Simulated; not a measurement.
**The series with 12 electrons, Ni¹⁶⁺ to Fm⁸⁸⁺**

Aim: how levels and radii change as the nucleus grows at a fixed number of electrons, all in [Ne] 3s2.

Method: Dirac Kohn-Sham, BLYP, spin-unpolarised, spherical densities, point nucleus. Code: a radial shooting solver on a logarithmic mesh, Libxc functionals.

### 1 Starting point

| Property | Result |
| --- | --- |
| electrons | 12 |
| ions | Ni¹⁶⁺, Kr²⁴⁺, Ru³²⁺, Te⁴⁰⁺, Nd⁴⁸⁺, Er⁵⁶⁺, Os⁶⁴⁺, Po⁷²⁺, U⁸⁰⁺, Fm⁸⁸⁺ |
| configuration | [Ne] 3s2 |

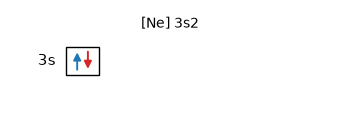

Occupation of the outer shells (arrows by Hund's rule).

In the logs a row gives level, spin channel, occupation and eigenvalue; Etot, Ekin, Encl (electron-nucleus), Eh (Hartree) and Exc are energies, all in hartree; err is the last residual, it the number of iterations.

### 2 Ni¹⁶⁺

The run's settings:

```text
Z 28
configuration [Ne] 3s2 3p0 4s0 3d0
relativity Dirac
functional b88,lyp
spin unpolarised
j_filling energy
nucleus point
c 137.035999084
```

The log of the run:

```text
1s1/2   1   2.0000        -322.82560246
2s1/2   1   2.0000         -56.11713784
2p1/2   1   2.0000         -51.70648408
2p3/2   1   4.0000         -51.04439990
3s1/2   1   2.0000         -20.37402850
3p1/2   1   0.0000         -18.97917274
3p3/2   1   0.0000         -18.83732404
4s1/2   1   0.0000         -10.50234553
3d3/2   1   0.0000         -16.80836758
3d5/2   1   0.0000         -16.78159037
Etot -1393.8816883306397
Ekin 1418.8097367865112
Encl -3066.89926953513
Eh 301.27628660730966
Exc -47.06844218933055
err 1.675697197543307e-09
it 13
```

Highest occupied level: 3s1/2 at -554.41 eV.

Radial moments (bohr):

| level | occupation | energy (eV) | <r> | outermost maximum (interpolated) | 90 % within | nodes |
| --- | --- | --- | --- | --- | --- | --- |
| 2p1/2 | 2 | -1407.0 | 0.2096 | 0.162 | 0.342 | 0 |
| 2p3/2 | 4 | -1389.0 | 0.2127 | 0.164 | 0.347 | 0 |
| 3s1/2 | 2 | -554.41 | 0.6168 | 0.577 | 0.896 | 2 |
| 3p1/2 | 0 | -516.45 | 0.6040 | 0.560 | 0.894 | 1 |
| 3p3/2 | 0 | -512.59 | 0.6088 | 0.565 | 0.901 | 1 |
| 3d3/2 | 0 | -457.38 | 0.5548 | 0.468 | 0.849 | 0 |
| 3d5/2 | 0 | -456.65 | 0.5561 | 0.469 | 0.850 | 0 |
| 4s1/2 | 0 | -285.78 | 1.187 | 1.19 | 1.66 | 3 |

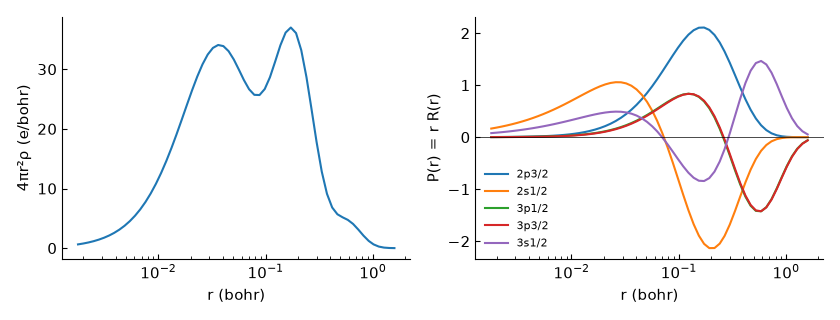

Left: shells in the radial density. Right: radial functions of the outer levels.

### 3 Kr²⁴⁺

Settings, as their differences from step 2:

```diff
@@ -1,2 +1,2 @@
-Z 28
+Z 36
 configuration [Ne] 3s2 3p0 4s0 3d0
```

The log of the run:

```text
1s1/2   1   2.0000        -561.89779386
2s1/2   1   2.0000        -108.09301799
2p1/2   1   2.0000        -101.96783178
2p3/2   1   4.0000         -99.91954522
3s1/2   1   2.0000         -41.62509258
3p1/2   1   0.0000         -39.58229091
3p3/2   1   0.0000         -39.09889956
4s1/2   1   0.0000         -22.01982571
3d3/2   1   0.0000         -36.17582548
3d5/2   1   0.0000         -36.07006149
Etot -2413.8644301996687
Ekin 2488.222670852737
Encl -5244.5585471761
Eh 405.2140939887437
Exc -62.742647865049335
err 3.644006446495301e-09
it 14
```

Highest occupied level: 3s1/2 at -1132.7 eV.

### 4 Ru³²⁺

Settings, as their differences from step 3:

```diff
@@ -1,2 +1,2 @@
-Z 36
+Z 44
 configuration [Ne] 3s2 3p0 4s0 3d0
```

The log of the run:

```text
1s1/2   1   2.0000        -871.57800229
2s1/2   1   2.0000        -177.91746982
2p1/2   1   2.0000        -169.97212102
2p3/2   1   4.0000        -164.97949567
3s1/2   1   2.0000         -70.57889800
3p1/2   1   0.0000         -67.85592033
3p3/2   1   0.0000         -66.61384868
4s1/2   1   0.0000         -37.79770805
3d3/2   1   0.0000         -62.79369533
3d5/2   1   0.0000         -62.50266562
Etot -3728.916654291288
Ekin 3906.920332950525
Encl -8068.7368933899215
Eh 511.814044112828
Exc -78.91413796471983
err 6.827398191287883e-09
it 13
```

3s1/2 is the highest filled level (-1920.5 eV).

### 5 Te⁴⁰⁺

Settings, as their differences from step 4:

```diff
@@ -1,2 +1,2 @@
-Z 44
+Z 52
 configuration [Ne] 3s2 3p0 4s0 3d0
```

The log of the run:

```text
1s1/2   1   2.0000       -1255.73749373
2s1/2   1   2.0000        -266.73770588
2p1/2   1   2.0000        -256.83016990
2p3/2   1   4.0000        -246.36046670
3s1/2   1   2.0000        -107.61149144
3p1/2   1   0.0000        -104.16340064
3p3/2   1   0.0000        -101.47016319
4s1/2   1   0.0000         -57.99673162
3d3/2   1   0.0000         -96.74078694
3d5/2   1   0.0000         -96.08939670
Etot -5353.509457143258
Ekin 5724.9498830190505
Encl -11604.738635044872
Eh 622.0386608011013
Exc -95.75936591853755
err 4.931736441683514e-09
it 13
```

The top filled level is 3s1/2, -2928.3 eV.

### 6 Nd⁴⁸⁺

Settings, as their differences from step 5:

```diff
@@ -1,2 +1,2 @@
-Z 52
+Z 60
 configuration [Ne] 3s2 3p0 4s0 3d0
```

The log of the run:

```text
1s1/2   1   2.0000       -1719.57565717
2s1/2   1   2.0000        -376.11781807
2p1/2   1   2.0000        -364.05942830
2p3/2   1   4.0000        -344.24325784
3s1/2   1   2.0000        -153.23614105
3p1/2   1   0.0000        -149.00284168
3p3/2   1   0.0000        -143.78539936
4s1/2   1   0.0000         -82.83920799
3d3/2   1   0.0000        -138.12901049
3d5/2   1   0.0000        -136.85454834
Etot -7306.999744729742
Ekin 8013.668206618524
Encl -15944.165279524595
Eh 736.9902575329538
Exc -113.4929293566251
err 3.519410460226374e-09
it 13
```

The top filled level is 3s1/2, -4169.8 eV.

### 7 Er⁵⁶⁺

Settings, as their differences from step 6:

```diff
@@ -1,2 +1,2 @@
-Z 60
+Z 68
 configuration [Ne] 3s2 3p0 4s0 3d0
```

The log of the run:

```text
1s1/2   1   2.0000       -2270.03033873
2s1/2   1   2.0000        -508.16834245
2p1/2   1   2.0000        -493.70873568
2p3/2   1   4.0000        -458.85132915
3s1/2   1   2.0000        -208.14051793
3p1/2   1   0.0000        -203.04257455
3p3/2   1   0.0000        -193.70558114
4s1/2   1   0.0000        -112.62226492
3d3/2   1   0.0000        -187.10018084
3d5/2   1   0.0000        -184.83207972
Etot -9615.129304308673
Ekin 10875.710962368019
Encl -21216.468979266436
Eh 858.0197323573309
Exc -132.391019767587
err 2.7777231293854014e-09
it 13
```

Highest occupied level: 3s1/2 at -5663.8 eV.

### 8 Os⁶⁴⁺

Settings, as their differences from step 7:

```diff
@@ -1,2 +1,2 @@
-Z 68
+Z 76
 configuration [Ne] 3s2 3p0 4s0 3d0
```

The log of the run:

```text
1s1/2   1   2.0000       -2916.42189607
2s1/2   1   2.0000        -665.75313097
2p1/2   1   2.0000        -648.55695387
2p3/2   1   4.0000        -590.45022358
3s1/2   1   2.0000        -273.24679822
3p1/2   1   0.0000        -267.17886504
3p3/2   1   0.0000        -251.40576885
4s1/2   1   0.0000        -147.74100760
3d3/2   1   0.0000        -243.82616945
3d5/2   1   0.0000        -240.06397790
Etot -12312.371462747062
Ekin 14462.127961345037
Encl -27608.53751513038
Eh 986.8649751992768
Exc -152.82688416099364
err 2.8001132516984685e-09
it 13
```

3s1/2 is the highest filled level (-7435.4 eV).

### 9 Po⁷²⁺

Settings, as their differences from step 8:

```diff
@@ -1,2 +1,2 @@
-Z 76
+Z 84
 configuration [Ne] 3s2 3p0 4s0 3d0
```

The log of the run:

```text
1s1/2   1   2.0000       -3671.49799957
2s1/2   1   2.0000        -852.82772918
2p1/2   1   2.0000        -832.43692932
2p3/2   1   4.0000        -739.34646700
3s1/2   1   2.0000        -349.80903464
3p1/2   1   0.0000        -342.62935757
3p3/2   1   0.0000        -317.09099693
4s1/2   1   0.0000        -188.72629281
3d3/2   1   0.0000        -308.51005335
3d5/2   1   0.0000        -302.59925341
Etot -15445.74006948048
Ekin 19003.442218083357
Encl -35399.720841226736
Eh 1125.8701584788723
Exc -175.33160481597372
err 3.2183334847846854e-09
it 13
```

The top filled level is 3s1/2, -9518.8 eV.

### 10 U⁸⁰⁺

Settings, as their differences from step 9:

```diff
@@ -1,2 +1,2 @@
-Z 84
+Z 92
 configuration [Ne] 3s2 3p0 4s0 3d0
```

The log of the run:

```text
1s1/2   1   2.0000       -4553.22020160
2s1/2   1   2.0000       -1075.02198209
2p1/2   1   2.0000       -1050.79117467
2p3/2   1   4.0000        -905.88426648
3s1/2   1   2.0000        -439.57833017
3p1/2   1   0.0000        -431.09117301
3p3/2   1   0.0000        -390.99688501
4s1/2   1   0.0000        -236.30832173
3d3/2   1   0.0000        -381.38746548
3d5/2   1   0.0000        -372.49279286
Etot -19081.314401712592
Ekin 24870.10317853897
Encl -45029.08131834961
Eh 1278.3714035959588
Exc -200.7076654979191
err 3.7245286502322745e-09
it 13
```

Highest occupied level: 3s1/2 at -11961.5 eV.

### 11 Fm⁸⁸⁺

Settings, as their differences from step 10:

```diff
@@ -1,2 +1,2 @@
-Z 92
+Z 100
 configuration [Ne] 3s2 3p0 4s0 3d0
```

The log of the run:

```text
1s1/2   1   2.0000       -5588.04997028
2s1/2   1   2.0000       -1340.71895862
2p1/2   1   2.0000       -1311.69586600
2p3/2   1   4.0000       -1090.43685296
3s1/2   1   2.0000        -545.10347014
3p1/2   1   0.0000        -535.02758639
3p3/2   1   0.0000        -473.38886202
4s1/2   1   0.0000        -291.53102864
3d3/2   1   0.0000        -462.72738287
3d5/2   1   0.0000        -449.80342037
Etot -23316.27339029628
Ekin 32701.85342717484
Encl -57237.30681393802
Eh 1449.4425371428629
Exc -230.26254067596346
err 4.2471703738180615e-09
it 13
```

3s1/2 is the highest filled level (-14833.0 eV).

### 12 Results

| ion | E (hartree) | ε(3p1/2, empty) (eV) | ε(3p3/2, empty) (eV) | ε(3d3/2, empty) (eV) | ε(3d5/2, empty) (eV) | ε(4s1/2, empty) (eV) | <r>(4s1/2) (bohr) |
| --- | --- | --- | --- | --- | --- | --- | --- |
| Ni¹⁶⁺ | -1393.88169 | -516.45 | -512.59 | -457.38 | -456.65 | -285.78 | 1.187 |
| Kr²⁴⁺ | -2413.86443 | -1077.1 | -1063.9 | -984.39 | -981.52 | -599.19 | 0.8446 |
| Ru³²⁺ | -3728.91665 | -1846.5 | -1812.7 | -1708.7 | -1700.8 | -1028.5 | 0.6534 |
| Te⁴⁰⁺ | -5353.50946 | -2834.4 | -2761.1 | -2632.5 | -2614.7 | -1578.2 | 0.5305 |
| Nd⁴⁸⁺ | -7306.9997 | -4054.6 | -3912.6 | -3758.7 | -3724.0 | -2254.2 | 0.4444 |
| Er⁵⁶⁺ | -9615.1293 | -5525.1 | -5271.0 | -5091.3 | -5029.5 | -3064.6 | 0.3803 |
| Os⁶⁴⁺ | -12312.3715 | -7270.3 | -6841.1 | -6634.8 | -6532.5 | -4020.2 | 0.3304 |
| Po⁷²⁺ | -15445.7401 | -9323.4 | -8628.5 | -8395.0 | -8234.1 | -5135.5 | 0.2903 |
| U⁸⁰⁺ | -19081.3144 | -11730.6 | -10639.6 | -10378.1 | -10136.0 | -6430.3 | 0.2569 |
| Fm⁸⁸⁺ | -23316.2734 | -14558.8 | -12881.6 | -12591.5 | -12239.8 | -7933.0 | 0.2285 |

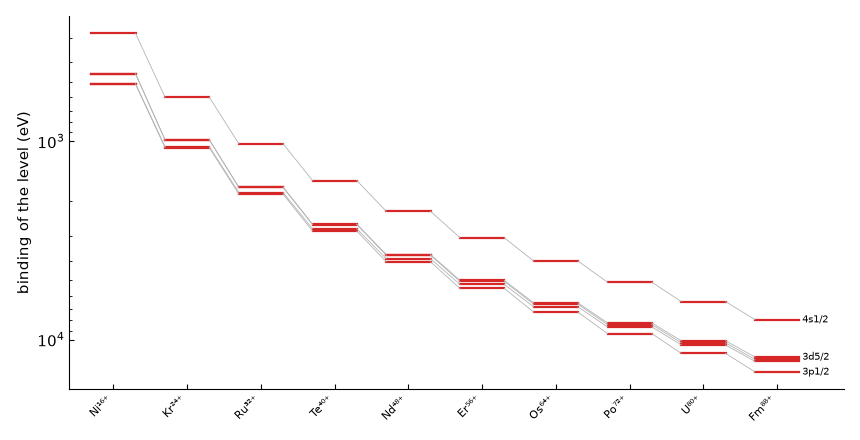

The outer levels along the series, on a logarithmic scale; empty levels red.

Between Ni¹⁶⁺ and Fm⁸⁸⁺, 4s1/2 binds 27.8 times more strongly and its mean radius falls by a factor 5.20. The order of these tabulated levels, which need not hold every outer shell, does not change along the series. The configuration is held, so it need not be the ground state of every ion.

Run times: 10 timed runs behind this took 0.06 to 0.07 s of wall time each (median 0.06 s), on one thread (processor not recorded).
